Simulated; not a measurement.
Single-point calculation, with input and output: AlNi

AlNi (Pm-3m, 2 atoms in the cell), computed with DFT, r2SCAN, plane waves, PAW, no spin polarisation.

The structure derives from an entry of the Crystallography Open Database. Some settings of this run were made unusual or wrong on purpose. Figures and captions count atoms from 1; the log counts them from 0 in places.

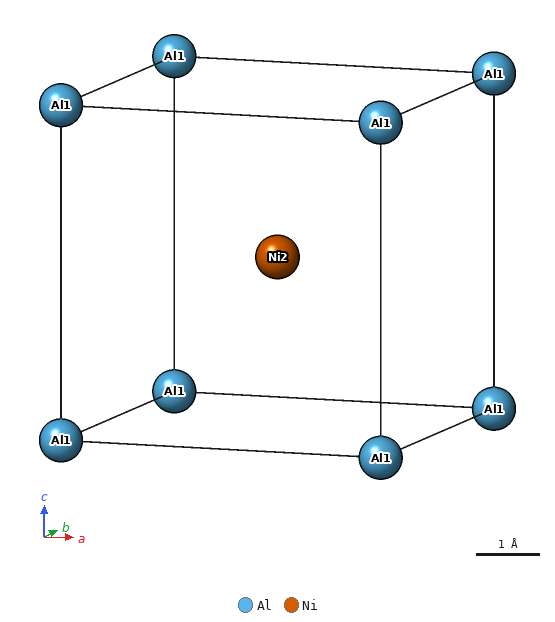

Figure 1. The input geometry (ball-and-stick view of the cell of the calculation, seen slightly off an axis; atoms are numbered from 1 in the order of the input).

## Input
```yaml
crystal:
  lattice:
    - [5.41060541, 0.0, 0.0]
    - [0.0, 5.41060541, 0.0]
    - [0.0, 0.0, 5.41060541]
  atoms:
    - { symbol: Al, position: [0.0, 0.0, 0.0] }
    - { symbol: Ni, position: [0.5, 0.5, 0.5] }
basis:
  ecutwfc: 500
kpoints:
  mp_grid: { grid: [14, 14, 14] }
hamiltonian:
  xc: r2scan
scf:
  occupations: { method: gaussian, width: 0.1 }
  max_iter: 80
output:
  forces: true
  eigenvalues: true
  stress: true
```

Command:
```bash
dft run input.yaml --threads 1 --pin off --max-ram 2560MiB --backend cpu --events-out ev --progress --plain --runs-dir out
```

## Log
```
Engine: dft, aarch64-unknown-linux-gnu
Pseudopotentials: kind: paw
Pseudopotential: Al, paw, valence charge 3, recommended cutoff 500 eV (meta_gga), Al.paw
Pseudopotential: Ni, paw, valence charge 18, recommended cutoff 500 eV (meta_gga), Ni.paw
Functional definition: r2SCAN
  parameter k0 = 0.174
  parameter k1 = 0.065
  parameter a1 = 4.9479
  exchange = r2scan_x(k0 = k0, k1 = k1, a1 = a1)
  correlation = r2scan_c
Crystal: 2 atoms, lattice volume = 158.394 Å³
Basis set: ecut = 500 eV, 3959 PW (Γ), exchange–correlation on 160×160×160 points (64 copies of the dense FFT grid, shifted against one another)
Bands: 15, of which v1, the nominal top of the filled ones, is band 11 counted from 1 (10 counted from 0)
Symmetry: 48 space group operations
Space group: Pm-3m (ITA 221), of the structure as read, at distance tolerance 5.4e-5 Å
k-points: 120 of 2744
Non-local potential: Al, projectors of the file, l = 0: 2, l = 1: 2, l = 2: 1
Non-local potential: Ni, projectors of the file, l = 0: 3, l = 1: 2, l = 2: 3, l = 3: 1
PAW form: soft (Blöchl's): semilocal exchange-correlation on the pseudo side does not see the compensation charge
PAW frozen core: Al, regenerated for the run's functional (the file was generated under x = pbe(κ = 0.804, μ = 0.2195149727645171), c = pbe(β = 0.06672455060314922))
PAW frozen core: Ni, regenerated for the run's functional (the file was generated under x = pbe(κ = 0.804, μ = 0.2195149727645171), c = pbe(β = 0.06672455060314922))
PAW one-centre angular grid: Al, 302 points (default); XC on 160 Gauss nodes
PAW one-centre angular grid: Ni, 590 points (default); XC on 160 Gauss nodes
Initial density: superposition of atomic densities (neutral atoms: chi_scale 0, normalization atom), corrected by the library's trained network
Initial wavefunctions: pseudopotential atomic-orbital guess
Functional: x = r2scan, c = r2scan; τ floored in thin density (d = 2e-4 eV/Å³)
SCF iter   1: F=—  HF=-6378.256468 eV  |F-HF|=—  |Δ(HF+E_count)|=         —  Δρ=7.79e-2  dr2=9.42e0  dr2_τ=1.28e-1  ethr=1.77e-3  ⟨swp⟩=5.6  Hψ=10190  notcnv=0
preconditioner: auto → LDOS  [metal: Δε(μ)=0.002 eV  Ē_g=3.202 eV  σ=0.100 eV  W_gap=0.01  n_scr=18 (ndim 8)  ℏωp=10.6 eV  f_vac=0.124  D(μ)=4.51/eV (n_scr^D=26)  β→1.0]
SCF iter   2: F=—  HF=-6413.788212 eV  |F-HF|=—  |Δ(HF+E_count)|=    3.55e1  Δρ=6.96e-1  dr2=7.64e2  dr2_τ=4.43e0  ethr=1.77e-3  ⟨swp⟩=9.0  Hψ=8226  notcnv=0  defer=46  recentre
SCF iter   3: F=—  HF=-6377.956029 eV  |F-HF|=—  |Δ(HF+E_count)|=    3.58e1  Δρ=1.49e-2  dr2=9.36e-1  dr2_τ=1.49e-2  ethr=1.77e-3  ⟨swp⟩=4.4  Hψ=6393  notcnv=6  defer=5
SCF iter   4: F=—  HF=-6377.889871 eV  |F-HF|=—  |Δ(HF+E_count)|=   6.62e-2  Δρ=1.46e-2  dr2=6.74e-1  dr2_τ=3.50e-3  ethr=1.77e-3  ⟨swp⟩=2.0  Hψ=3084  notcnv=0  defer=1
SCF iter   5: F=—  HF=-6377.852619 eV  |F-HF|=—  |Δ(HF+E_count)|=   3.73e-2  Δρ=9.53e-3  dr2=1.17e-1  dr2_τ=4.38e-4  ethr=1.77e-3  ⟨swp⟩=1.9  Hψ=2843  notcnv=0  defer=1
SCF iter   6: F=—  HF=-6377.842618 eV  |F-HF|=—  |Δ(HF+E_count)|=   1.00e-2  Δρ=6.03e-3  dr2=3.63e-2  dr2_τ=1.83e-4  ethr=5.58e-4  ⟨swp⟩=2.9  Hψ=2835  notcnv=0
SCF iter   7: F=—  HF=-6377.851938 eV  |F-HF|=—  |Δ(HF+E_count)|=   9.32e-3  Δρ=7.54e-3  dr2=5.54e-2  dr2_τ=7.48e-5  ethr=1.73e-4  ⟨swp⟩=1.6  Hψ=1929  notcnv=0
SCF iter   8: F=—  HF=-6377.843371 eV  |F-HF|=—  |Δ(HF+E_count)|=   8.57e-3  Δρ=4.43e-3  dr2=1.67e-2  dr2_τ=3.13e-4  ethr=1.73e-4  ⟨swp⟩=2.1  Hψ=3680  notcnv=0
SCF iter   9: F=—  HF=-6377.846391 eV  |F-HF|=—  |Δ(HF+E_count)|=   3.02e-3  Δρ=2.11e-3  dr2=6.39e-3  dr2_τ=7.86e-5  ethr=7.97e-5  ⟨swp⟩=1.1  Hψ=1927  notcnv=0
SCF iter  10: F=—  HF=-6377.846509 eV  |F-HF|=—  |Δ(HF+E_count)|=   1.18e-4  Δρ=7.05e-4  dr2=1.34e-4  dr2_τ=7.17e-6  ethr=3.04e-5  ⟨swp⟩=1.0  Hψ=1816  notcnv=0
SCF iter  11: F=—  HF=-6377.846651 eV  |F-HF|=—  |Δ(HF+E_count)|=   1.42e-4  Δρ=2.89e-5  dr2=6.79e-6  dr2_τ=1.47e-7  ethr=6.39e-7  ⟨swp⟩=2.6  Hψ=2627  notcnv=0
SCF iter  12: F=—  HF=-6377.846642 eV  |F-HF|=—  |Δ(HF+E_count)|=   8.96e-6  Δρ=7.78e-5  dr2=1.65e-6  dr2_τ=7.98e-8  ethr=3.23e-8  ⟨swp⟩=2.2  Hψ=2785  notcnv=0
SCF iter  13: F=—  HF=-6377.846643 eV  |F-HF|=—  |Δ(HF+E_count)|=   1.47e-6  Δρ=1.42e-5  dr2=1.28e-7  dr2_τ=3.50e-9  ethr=7.87e-9  ⟨swp⟩=2.0  Hψ=2542  notcnv=0
SCF iter  14: F=-6377.846643 eV  HF=-6377.846643 eV  |F-HF|=7.22e-10  |Δ(HF+E_count)|=   4.42e-8  Δρ=8.74e-7  dr2=1.16e-9  dr2_τ=1.34e-11  ethr=4.76e-10  ⟨swp⟩=5.5  Hψ=8124  notcnv=0
SCF 1 converged in 14 iterations: F = -6377.846643 eV  dr2 = 1.16e-9
  greatest PAW one-centre occupation: 1.003 electrons in one spin orbital (limit 2), on the Ni atom at site 1 (counted from 0), in its partial waves of l = 1
```

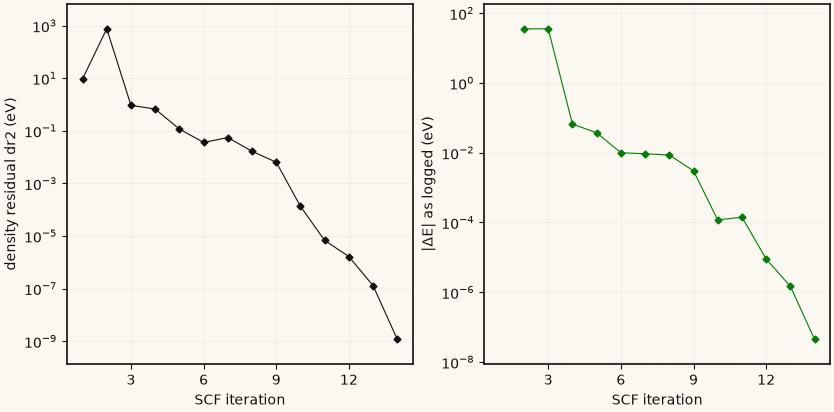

Figure 2. Convergence of the self-consistent field: density residual dr2 and size of the energy change against the SCF iteration. The residual comes down, with one marked jump up, by a factor of about 80, at step 2.

```
SCF converged after 14 iterations
Free energy (F): -6377.846643 eV
Harris-Foulkes:  -6377.846643 eV  (|F-HF|=7.22e-10)
Internal energy: -6377.766585 eV  (E = F + TS)
E sigma→0 (E₀):  -6377.806614 eV
Entropy (-TS):   -0.080058 eV (-40.029 meV/atom)
Fermi energy:    -0.935178 eV
--- Per-component energies (eV) ---
  E_band       = -626.561816
  E_kinetic    = 293.800797
  E_local      = -6592.128932  (includes V_loc(G=0)·N_el)
  E_nonlocal   = 671.742544
  E_hartree    = 2856.552711
  E_xc         = -101.783017
  E_vxc        = -128.769281  (∫ρ·V_xc dr)
  E_paw        = -2133.081306  (= ΣΔE_a)
  E_vpaw       = -593.677331  (= ΣTr[D̂ρ^β])
  E_aug_tail   = 0.000236  (compensation charges beyond the density's cutoff)
  E_vtau       = 9.367608  (kinetic-family band-sum trace: ∫τ·v_τ [+ j·A + Jᵃ·Aᵃ] dr)
  E_ewald      = -1372.509443
  E_core_change = -0.360177  (= ΣΔE_core)
  E_smearing   = -0.080058  (= −TS)
  E_closure    = 0.000000  (closes the sum)
  Σ components = -6377.846643   (vs F -6377.846643, Δ=0.00e0)
--- Forces (eV/Å), atoms counted from 1 ---
  atom   1  Al     0.00000000     0.00000000    -0.00000000
  atom   2  Ni     0.00000000    -0.00000000    -0.00000000
  max |Σ_I F_I| component: 2.02e-28 eV/Å
--- Stress (GPa, compression-positive) ---
       -2.500266       0.000000       0.000000
       -0.000000      -2.500266       0.000000
       -0.000000       0.000000      -2.500266
  P = ⅓ Tr σ = -2.5003 GPa (-25.003 kbar)
--- Band table (eV; the first three rows and the last of 120) ---
  k-point 0: bands = ["-106.0571", "-65.0389", "-65.0389", "-65.0389", "-5.7542", "-1.1859", "-1.1859", "-1.1859", "-1.1593", "-1.0347", "-1.0347", "0.3658", "0.3658", "0.3658", "3.9579"]
  k-point 1: bands = ["-106.0571", "-65.0389", "-65.0389", "-65.0389", "-5.7445", "-1.2039", "-1.1877", "-1.1877", "-1.1858", "-1.0343", "-1.0331", "0.3750", "0.3796", "0.3796", "3.9516"]
  k-point 2: bands = ["-106.0571", "-65.0389", "-65.0389", "-65.0389", "-5.7167", "-1.3312", "-1.1927", "-1.1927", "-1.1854", "-1.0331", "-1.0239", "0.4104", "0.4191", "0.4191", "3.7295"]
  k-point 119: bands = ["-106.0571", "-65.0389", "-65.0389", "-65.0389", "-5.2296", "-1.3087", "-1.3087", "-1.3087", "-0.9652", "-0.9652", "-0.4680", "-0.1395", "-0.1395", "-0.1395", "1.9197"]
```

## Outcome

| quantity | value |
| --- | --- |
| outcome | converged |
| space group (tolerance 0.01 Å) | Pm-3m (221) |
| electrons treated | 21 |
| free energy | −6377.8466 eV |
| Fermi energy | −0.935 eV |
| gap on the k-point mesh | none (metallic) |
| pressure | −2.50 GPa |
| largest force (length of the vector) | under 0.001 eV/Å |
| hardware | 1 thread of Arm Neoverse V1, 24 GiB of memory available, shared host |
| wall time | 53 s |
| peak memory | 0.8 GiB |

A setting was made wrong on purpose: a lattice typed in bohr (`crystal.lattice`). Numbers in bohr are read as ångström, so the cell is 1.89 times too large and the atoms hardly bond. The program still converged, but the numbers can't be taken as results for the intended system.
